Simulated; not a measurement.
# Run report: C2H7AlOS, single-point calculation

C2H7AlOS, computed with RKS PBE0-D4/def2-TZVPP.

The geometry is the reactant side of a reaction. The geometry comes from this level: PBE0-D4/def2-TZVP.

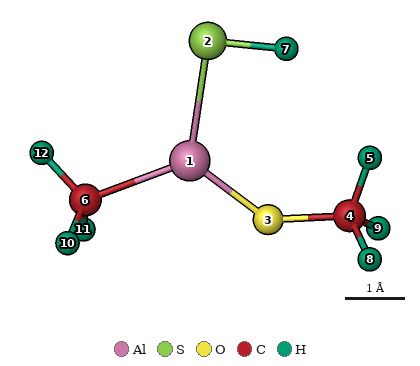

*The structure as given in the input (ball-and-stick view, seen at a tilt; atoms are numbered from 1 in the order of the input). Sticks mark near contacts.*

**Key numbers**

| quantity | value |
| --- | --- |
| outcome | converged |
| total energy | −21661.0440 eV |
| mean-field energy | −21660.8411 eV |
| dispersion energy | −0.2029 eV |
| SCF solution under orbital rotations | stable |
| HOMO | −7.51 eV |
| LUMO | −0.05 eV |
| hardware | 8 threads of Arm Neoverse V2, 23 GiB of memory available, shared host |
| wall time | 2 s (CPU time 14 s) |
| peak memory | 0.76 GiB |

**The input**
```yaml
crystal:
  periodic: [false, false, false]
  atoms:
    - {symbol: Al, position_ang: [-0.197760, 0.417025, -0.497544]}
    - {symbol: S, position_ang: [1.335785, 1.940146, -0.864145]}
    - {symbol: O, position_ang: [0.066002, -0.749792, 0.687308]}
    - {symbol: C, position_ang: [1.055745, -1.087997, 1.607144]}
    - {symbol: H, position_ang: [1.936617, -0.435042, 1.543357]}
    - {symbol: C, position_ang: [-1.846897, 0.401674, -1.509383]}
    - {symbol: H, position_ang: [2.159732, 1.468052, 0.087317]}
    - {symbol: H, position_ang: [0.664335, -1.021811, 2.627793]}
    - {symbol: H, position_ang: [1.391064, -2.117044, 1.440579]}
    - {symbol: H, position_ang: [-2.686764, 0.716701, -0.882930]}
    - {symbol: H, position_ang: [-2.074943, -0.605018, -1.869584]}
    - {symbol: H, position_ang: [-1.802813, 1.073006, -2.370009]}
basis:
  gaussian: {orbitals: def2-TZVPP}
hamiltonian: {xc: pbe0, dispersion: d4}
output: {orbitals: {seedname: orbitals}}
```

Launched with:
```bash
dft run in.yaml --threads 8 --pin off --events-out ev --progress --plain --max-ram 19148MiB
```

**What the program printed**
```
Functional definition: PBE0
  name "PBE0"
  cite "Adamo & Barone, J. Chem. Phys. 110, 6158 (1999) doi:10.1063/1.478522"
  cite "Perdew, Burke & Ernzerhof, Phys. Rev. Lett. 77, 3865 (1996) doi:10.1103/PhysRevLett.77.3865"
  parent pbe
  parameter a = 0.25
  parameter kappa = 0.804
  parameter beta = 0.06672455060314922
  exchange = (1 - a)*pbe_x(kappa = kappa, mu = beta*pi^2/3) + a*exact_x
  correlation = pbe_c(beta = beta)
1539 factors; their error is unknown
mean field evaluation 1: about -21649.6294 eV, gradient 7.4e1 eV
mean field evaluation 2: about -21636.3910 eV, gradient 1.1e2 eV
mean field evaluation 4: about -21660.7777 eV, gradient 4.9e0 eV
mean field evaluation 8: about -21660.8264 eV, gradient 6.9e-2 eV
mean field evaluation 16: about -21660.8411 eV, gradient 3.8e-5 eV
mean field -21660.84109281 eV, -796.0212279152 hartree, gradient 3.8e-5 eV, S^2 0.000000; 0 other end points of the search recorded, 0 dependent functions left out
reference -21660.84112907 eV, -796.0212292478 hartree; 28, 28 occupied and 247, 247 virtual orbitals, 1539 factors
Total energy: -21661.04401073 eV, -796.0286850113 hartree
```

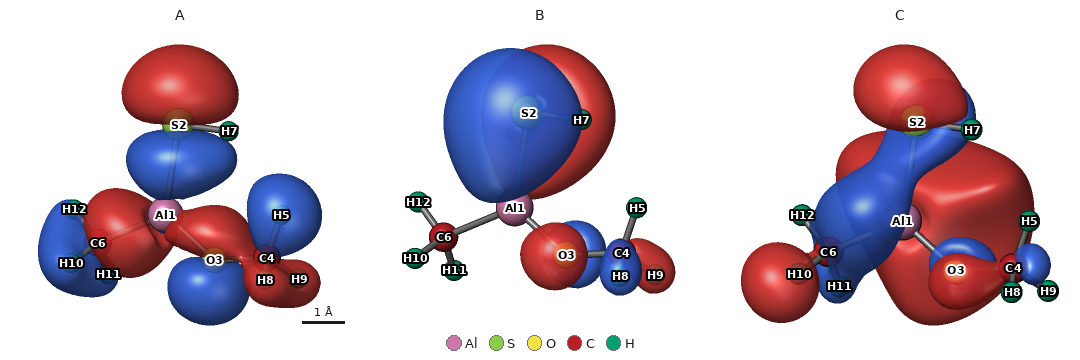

*Three frontier orbitals at ±0.06 Å⁻³ᐟ² (red and blue are the two phases).*

A is the HOMO−1 (−8.04 eV). By Hirshfeld shares it lies mainly on S2 (30 %), O3 (30 %), C6 (10 %) and Al1 (10 %). B is the HOMO (−7.51 eV). C is the LUMO (−0.05 eV). It lies mainly on Al1 (55 %), S2 (15 %) and C6 (10 %). The HOMO–LUMO gap is 7.46 eV between the orbital energies.

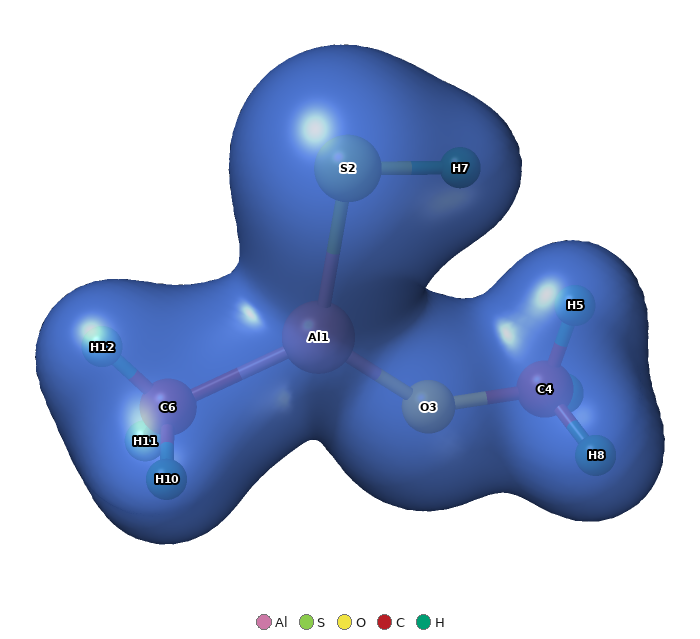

*Isosurface of the electron density at 0.1 e/Å³ (blue), seen at a tilt.*

At this value the surface is in one piece. On the grid the lowest density along these lines, outside the cores, is 1.8 e/Å³ (C–O, 1.39 Å), 0.78 e/Å³ (Al–O, 1.68 Å), 0.64 e/Å³ (C–Al, 1.93 Å) and 0.49 e/Å³ (Al–S, 2.19 Å).

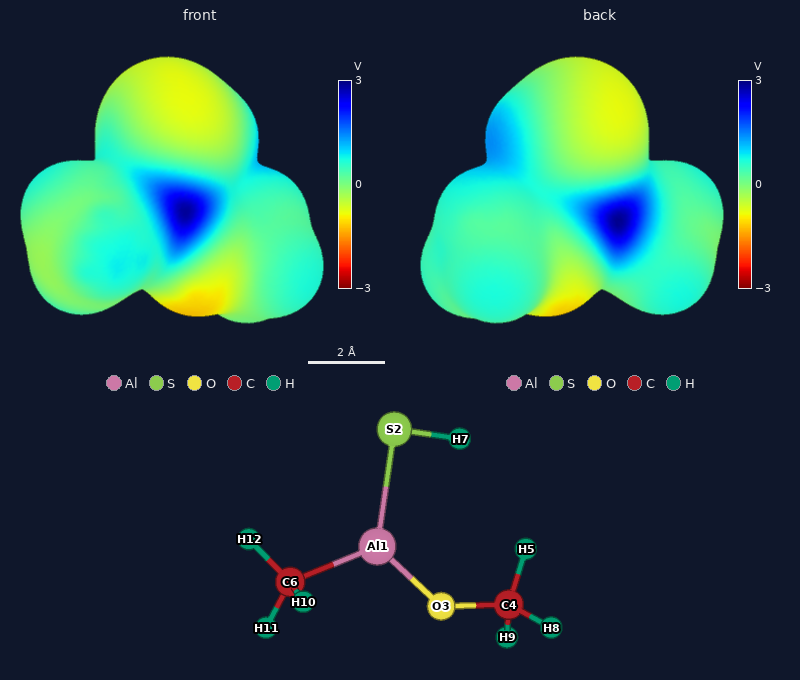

*The molecular electrostatic potential painted on the density surface at 0.002 e/bohr³, seen at a tilt and from behind; red is negative and blue positive. The bare structure is drawn below in the same view.*

A positive charge is drawn to the negative regions and a negative charge to the positive ones.

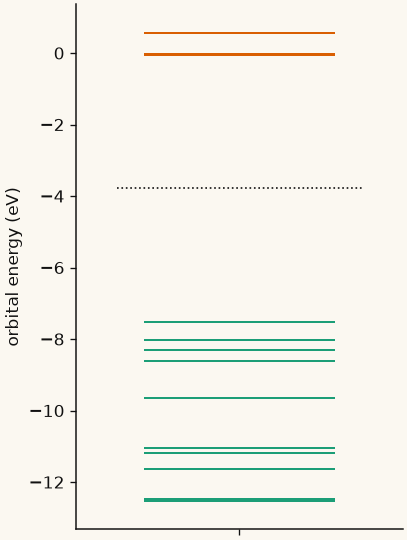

*Orbital energies near the frontier; the dotted line parts filled from empty levels, and levels within 0.02 eV of each other stand side by side.*

Highest filled −7.51 eV, lowest empty −0.05 eV, 7.46 eV apart.
